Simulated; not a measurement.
## Single-point calculation, with input and output: C$_{2}$H$_{6}$AlFO

C$_{2}$H$_{6}$AlFO, SMILES C[CH2][Al]([OH])[F], computed with RKS B97M-V/def2-TZVPP.

The geometry comes from this level: PBE0-D4/def2-TZVP.

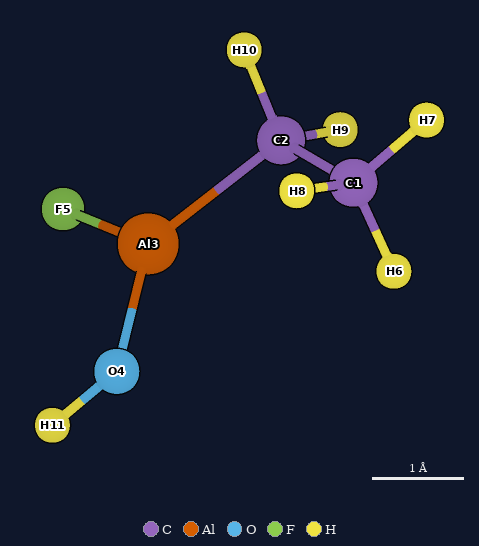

The input geometry (ball-and-stick view, seen at a tilt; atoms are numbered from 1 in the order of the input). Sticks mark near contacts. Bond lengths as drawn: Al–C 1.94 Å, Al–F 1.65 Å, Al–O 1.69 Å, C–C 1.53 Å, C–H 1.09 to 1.10 Å and H–O 0.96 Å.

## Input file
```yaml
crystal:
  periodic: [false, false, false]
  atoms:
    - {symbol: C, position_ang: [-0.899708, 0.186682, -1.220807]}
    - {symbol: C, position_ang: [-0.558308, 0.711519, 0.173930]}
    - {symbol: Al, position_ang: [0.863775, -0.228360, 1.100572]}
    - {symbol: O, position_ang: [1.656495, -1.532424, 0.375190]}
    - {symbol: F, position_ang: [1.327646, 0.231512, 2.620375]}
    - {symbol: H, position_ang: [-1.218628, -0.857679, -1.192499]}
    - {symbol: H, position_ang: [-1.706414, 0.763481, -1.682270]}
    - {symbol: H, position_ang: [-0.038867, 0.232781, -1.891627]}
    - {symbol: H, position_ang: [-1.444207, 0.690935, 0.820586]}
    - {symbol: H, position_ang: [-0.278375, 1.771276, 0.128398]}
    - {symbol: H, position_ang: [2.362091, -2.026624, 0.788754]}
basis:
  gaussian: {orbitals: def2-TZVPP}
hamiltonian: {xc: {name: B97M-V}}
output: {orbitals: {seedname: orbitals}}
```

Run on 4 CPU threads, shared host.

## Output
```
Functional definition: B97M-V
  name "B97M-V"
  cite "Mardirossian & Head-Gordon, J. Chem. Phys. 142, 074111 (2015) doi:10.1063/1.4907719"
  cite "Becke, J. Chem. Phys. 107, 8554 (1997) doi:10.1063/1.475007"
  cite "Vydrov & Van Voorhis, J. Chem. Phys. 133, 244103 (2010) doi:10.1063/1.3521275"
  # Of w^i u^j: cxij and so on, Table III.
  parameter cx00 = 1.000
  parameter cx01 = 1.308
  parameter cx02 = 1.901
  parameter cx10 = 0.416
  parameter cx11 = 3.070
  parameter css00 = 1.000
  parameter css02 = -1.855
  parameter css10 = -5.668
  parameter css32 = -20.497
  parameter css42 = -20.364
  parameter cos00 = 1.000
  parameter cos01 = 1.573
  parameter cos03 = -6.298
  parameter cos10 = 2.535
  parameter cos32 = -6.427
  parameter b = 6.0
  parameter c = 0.01
  gx(w, u) = cx00 + cx01*u + cx02*u^2 + (cx10 + cx11*u)*w
  gss(w, u) = css00 + css02*u^2 + css10*w + (css32*w^3 + css42*w^4)*u^2
  gos(w, u) = cos00 + cos01*u + cos03*u^3 + cos10*w + cos32*w^3*u^2
  exchange = spin_sum(e_x_unif_s*gx(b97_w, b97_u_x))
  correlation = spin_sum(e_c_pw_mod_same_spin*gss(b97_w, b97_u_same))
      + integral(e_c_pw_mod_opposite_spin*gos(b97_w_opposite, b97_u_opposite)) + vv10(b, c)
1290 factors; their error is unknown
mean field evaluation 1: about -13519.9651 eV, gradient 9.3e1 eV
mean field evaluation 2: about -13480.4779 eV, gradient 1.6e2 eV
mean field evaluation 4: about -13536.5092 eV, gradient 1.3e1 eV
mean field evaluation 8: about -13536.8477 eV, gradient 3.6e-1 eV
mean field evaluation 16: about -13536.8227 eV, gradient 3.6e-4 eV
mean field -13536.82273229 eV, -497.4690598236 hartree, gradient 4.2e-5 eV, S^2 0.000000; 0 other end points of the search recorded, 0 dependent functions left out
reference -13536.82280067 eV, -497.4690623364 hartree; 24, 24 occupied and 226, 226 virtual orbitals, 1290 factors
Total energy: -13536.82280067 eV, -497.4690623364 hartree
```

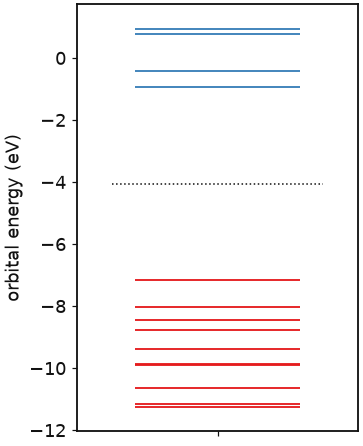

Orbital energies near the frontier; the dotted line parts filled from empty levels, and levels within 0.02 eV of each other stand side by side. Highest filled −7.16 eV, lowest empty −0.95 eV, 6.21 eV apart.

## Key numbers

- outcome: converged
- total energy: −13536.8228 eV
- SCF solution under orbital rotations: stable
- HOMO: −7.16 eV
- LUMO: −0.95 eV
- wall time: 16 s (CPU time 42 s)
- peak memory: 0.39 GiB
